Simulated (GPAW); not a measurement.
# The Li K edge of Li₂NH in polarised light

Li₂NH (space group R3m, No. 160), with a = 3.603 Å and c = 9.097 Å. The nearest neighbour of the absorbing Li atom is H at 1.76 Å. The Li K edge was computed with LDA in GPAW, from dipole transitions into the empty bands. One of the 32 atoms of the repeated cell carries a full core hole. The lines are broadened by a Gaussian of 0.9 eV full width that widens to 3.5 eV at 25 eV.

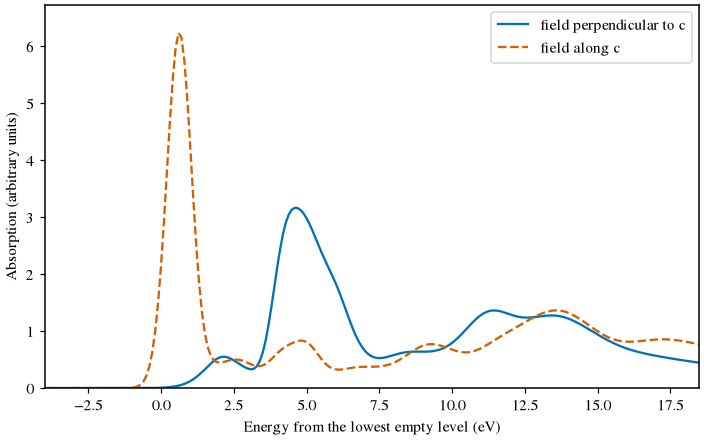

The highest maximum belongs to the field along c, at 0.6 eV; the curve for the field perpendicular to c peaks at 4.6 eV with 51 % of that height. Over the first 5 eV the field along c meets 1.7 times the absorption of the field perpendicular to c. At a K edge the field picks out the empty p states that point along it, so the difference shows how these are oriented. The holes repeat every 7.2 Å, close enough that they may still act on each other. At the upper end the intensity may be too low, as the partial waves used there are incomplete. This is one of two inequivalent Li sites, and a measured spectrum would be the sum over all. The run says nothing on whether this crystal structure is the stable one.

Wall times of the underlying runs (GPAW, LDA, Li2HN, cutoff 500 eV), all on 4 MPI ranks of Arm Neoverse V2, shared host:

| run | atoms | k-mesh | spectrum's k-mesh | empty bands | core hole | wall time |
| --- | --- | --- | --- | --- | --- | --- |
| SCF | 4 | 8×8×8 | – | – | – | 5.7 s |
| core-level spectrum | 32 | 4×4×4 | 5×5×5 | 165 | FCH | 7.7 min |
